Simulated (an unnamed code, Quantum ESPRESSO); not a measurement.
**Rb2Te (Fm-3m): a worked LO-TO splitting**

Wanted: the LO mode of Rb2Te (Fm-3m) from the TO mode and the field response.

Calculated with Quantum ESPRESSO 7.5; DFT LDA, scalar-relativistic, plane waves, PseudoDojo norm-conserving pseudopotentials.

### Step 1. The relaxed structure

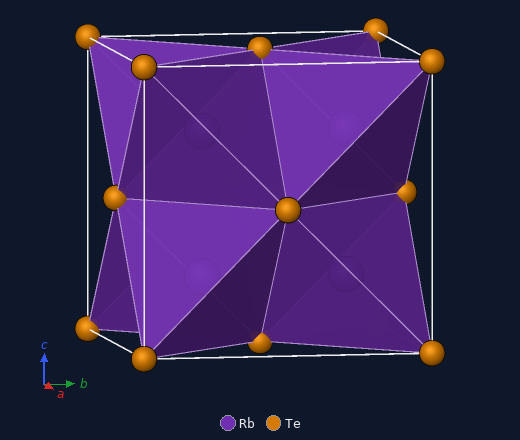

The starting structure, seen slightly off an axis (rubidium purple, tellurium orange). This picture shows the conventional cell, with its axes. Some periodic images of atoms are drawn too.

Structure file:

```xyz
3
Lattice="-4.1312 0.0000 4.1312 0.0000 4.1312 4.1312 -4.1312 4.1312 0.0000" Properties=species:S:1:pos:R:3 pbc="T T T"
Rb   -6.1968    6.1968    6.1968
Rb   -2.0656    2.0656    2.0656
Te    0.0000    0.0000    0.0000
```

This is the cell after its relaxation at this level of theory, not the database cell from which that began.

### Step 2. What the response run gave

A linear-response run on the relaxed cell, with the response to an electric field; only its zone-centre results are used. Cutoff 68 Ry, k mesh 6×6×6.

Output:

```text
[banners, grids, parts of the stress and lines that vanish by symmetry left out]
Program PHONON v.7.5
     Reading xml data from directory:

[...]
Exchange-correlation= PW
                           (   1   4   0   0   0   0   0)
[...]
kinetic-energy cut-off    =      68.0000  Ry
     charge density cut-off    =     272.0000  Ry
     convergence threshold     =      1.0E-18
[...]
Exchange-correlation= PW
                           (   1   4   0   0   0   0   0)
[...]
q = (   0.0000000   0.0000000   0.0000000 )
     49 Sym.Ops. (with q -> -q+G )
     G cutoff = 1679.6540  (  71921 G-vectors)     FFT grid: ( 60, 60, 60)
     number of k points=    16
[...]
Mode symmetry, O_h (m-3m)  point group:
[...]
Dielectric constant
[...]
End of electric fields calculation
          Dielectric constant in cartesian axis
          (       3.636034494       0.000000000       0.000000000 )
          (      -0.000000000       3.636034494      -0.000000000 )
          (       0.000000000       0.000000000       3.636034494 )
          Effective charges (d Force / dE) in cartesian axis without acoustic sum rule applied (asr)
           atom    1  Rb    Mean Z*:        0.94213
      Ex  (        0.94213        0.00000        0.00000 )
      Ey  (        0.00000        0.94213       -0.00000 )
      Ez  (        0.00000       -0.00000        0.94213 )
           atom    2  Rb    Mean Z*:        0.94213
      Ex  (        0.94213        0.00000       -0.00000 )
      Ey  (        0.00000        0.94213       -0.00000 )
      Ez  (        0.00000       -0.00000        0.94213 )
           atom    3  Te    Mean Z*:       -1.88735
      Ex  (       -1.88735        0.00000        0.00000 )
      Ey  (        0.00000       -1.88735       -0.00000 )
      Ez  (        0.00000       -0.00000       -1.88735 )
          Effective charges Sum: Mean:       -0.00310
[...]
Effective charges (d Force / dE) in cartesian axis with asr applied:
           atom    1  Rb    Mean Z*:        0.94316
[...]
atom    2  Rb    Mean Z*:        0.94316
[...]
atom    3  Te    Mean Z*:       -1.88632
[...]
Representation #   1 modes #   1   2   3
[...]
End of self-consistent calculation
     Convergence has been achieved
     Representation #   2 modes #   4   5   6
[...]
End of self-consistent calculation
     Convergence has been achieved
     Representation #   3 modes #   7   8   9
[...]
End of self-consistent calculation
     Convergence has been achieved
[...]
Dielectric constant in cartesian axis
          (       3.636034494       0.000000000       0.000000000 )
          (      -0.000000000       3.636034494      -0.000000000 )
          (       0.000000000       0.000000000       3.636034494 )
          Effective charges (d Force / dE) in cartesian axis without acoustic sum rule applied (asr)
           atom    1  Rb    Mean Z*:        0.94213
      Ex  (        0.94213        0.00000        0.00000 )
      Ey  (        0.00000        0.94213       -0.00000 )
      Ez  (        0.00000       -0.00000        0.94213 )
           atom    2  Rb    Mean Z*:        0.94213
      Ex  (        0.94213        0.00000       -0.00000 )
      Ey  (        0.00000        0.94213       -0.00000 )
      Ez  (        0.00000       -0.00000        0.94213 )
           atom    3  Te    Mean Z*:       -1.88735
      Ex  (       -1.88735        0.00000        0.00000 )
      Ey  (        0.00000       -1.88735       -0.00000 )
      Ez  (        0.00000       -0.00000       -1.88735 )
          Effective charges Sum: Mean:       -0.00310
[...]
Effective charges (d Force / dE) in cartesian axis with asr applied:
           atom    1  Rb    Mean Z*:        0.94316
[...]
atom    2  Rb    Mean Z*:        0.94316
[...]
atom    3  Te    Mean Z*:       -1.88632
[...]
q = (    0.000000000   0.000000000   0.000000000 )
[...]
freq (    1) =      -0.051510 [THz] =      -1.718198 [cm-1]
     freq (    2) =      -0.051510 [THz] =      -1.718198 [cm-1]
     freq (    3) =      -0.051510 [THz] =      -1.718198 [cm-1]
     freq (    4) =       2.279899 [THz] =      76.049237 [cm-1]
     freq (    5) =       2.279899 [THz] =      76.049237 [cm-1]
     freq (    6) =       2.279899 [THz] =      76.049237 [cm-1]
     freq (    7) =       2.728069 [THz] =      90.998570 [cm-1]
     freq (    8) =       2.728069 [THz] =      90.998570 [cm-1]
     freq (    9) =       2.728069 [THz] =      90.998570 [cm-1]
[...]
Mode symmetry, O_h (m-3m)  point group:
     freq (   1-   3) =         -1.7  [cm-1]   --> T_1u G_15  G_4- I
     freq (   4-   6) =         76.0  [cm-1]   --> T_2g G_25' G_5+ R
     freq (   7-   9) =         91.0  [cm-1]   --> T_1u G_15  G_4- I

   JOB DONE.
```

```
                       quantity    value
             cell volume Ω (Å³)  141.013
                 mass of Rb (u)   85.468
                 mass of Te (u)  127.600
     Born charge of Rb, raw (e)    0.942
     Born charge of Te, raw (e)   -1.887
                             ε∞    3.636
ω(TO) after the sum rule (cm⁻¹)     91.0
```

### Step 3. The calculation

The charges must sum to zero over the cell; taking off their mean, -0.001 e, leaves Z* = -1.886 e on Te. In the polar mode Te moves against the two Rb, so the reduced mass is μ = 127.60 × 170.94 / 298.54 = 73.061 u.

A longitudinal wave builds up a field that adds to the restoring force: ω(LO)² = ω(TO)² + 4π Z*² / (μ Ω ε∞), in Hartree atomic units. With μ = 133182 electron masses and Ω = 951.60 bohr³ the second term is 9.7033e-08 Ha², or 4674 cm⁻² (1 Ha = 219474.6 cm⁻¹).

So ω(LO) = √(8285 + 4674) = 113.8 cm⁻¹, and by the Lyddane-Sachs-Teller relation ε₀ = ε∞ (ω(LO)/ω(TO))² = 5.69.

### Step 4. Check against the program

The analysis program adds the same non-analytic term to the full matrix, here for q along (1 0 0).

Output:

```text
[banners, grids, parts of the stress and lines that vanish by symmetry left out]
[banner, memory and clock lines left out]
Program DYNMAT v.7.5

     Reading Dynamical Matrix from file g.dyn
     ...Force constants read
     ...epsilon and Z* read

     Polarizability (A^3 units)
     multiply by 0.532289 for Clausius-Mossotti correction
        29.580168   -0.000000    0.000000
         0.000000   29.580168    0.000000
         0.000000   -0.000000   29.580168

     IR activities are in (D/A)^2/amu units

# mode   [cm-1]    [THz]      IR
    1     -0.00   -0.0000    0.0000
    2     -0.00   -0.0000    0.0000
[...]
8     91.02    2.7286    1.1236
    9    113.83    3.4126    1.1236

[end of the log left out, with the tail of the file of modes that dynmat.x writes under the same name]
```

ε₀ comes from the program's run without a direction of q.

```
    quantity  by hand  program
ω(LO) (cm⁻¹)    113.8    113.8
          ε₀     5.69     5.69
```

### Step 5. Summary of results

| Property | Result |
| --- | --- |
| TO mode | 91.02 cm⁻¹ |
| LO mode | 113.8 cm⁻¹ |
| static dielectric constant | 5.688 |

What this shows: The LO mode of Rb2Te (Fm-3m) lies at 114 cm⁻¹, 23 cm⁻¹ above the TO mode; the formula meets the program within 0.1 cm⁻¹, as it must for a cubic crystal with one polar mode. ω(LO)² − ω(TO)² goes with Z*²/ε∞: an error of 5 % in ε∞ would move the LO mode by 1.0 cm⁻¹, and semilocal functionals tend to overestimate ε∞. These are harmonic values at zero temperature, at the volume of this functional, for the structure held cubic; stability elsewhere in the zone is no part of this calculation.

Wall times in the study that this comes from, which may hold more runs than are used here (LDA, Rb2Te, 3 atoms, k-mesh 6×6×6, cutoff 68 Ry), on shared hosts:

| program | run | hardware | runs | wall time |
| --- | --- | --- | --- | --- |
| Quantum ESPRESSO's pw.x | SCF | 4 MPI ranks of Arm Neoverse V2 | 1 | 15 s |
| Quantum ESPRESSO's ph.x | phonons by linear response | 4 MPI ranks of Arm Neoverse V2 | 1 | 6.9 min |
| Quantum ESPRESSO's dynmat.x | zone-centre modes, IR and Raman | 1 thread of Arm Neoverse V2 | 2 | 0.47 s each |

Each time is that of one step. Some steps read the files of earlier runs, which need not all be listed here.

[Host names and launcher messages were left out of these logs when they were recorded.]

[Logs are printed without paths, hosts, clocks, repeated set-up lines and the standing remarks that a program may print on its own settings, such as how far it seeks lower states.]

[Hosts, paths, dates, database ids (printed as entryN), source tags and the programs' standing remarks are cut or masked in the printed files.]
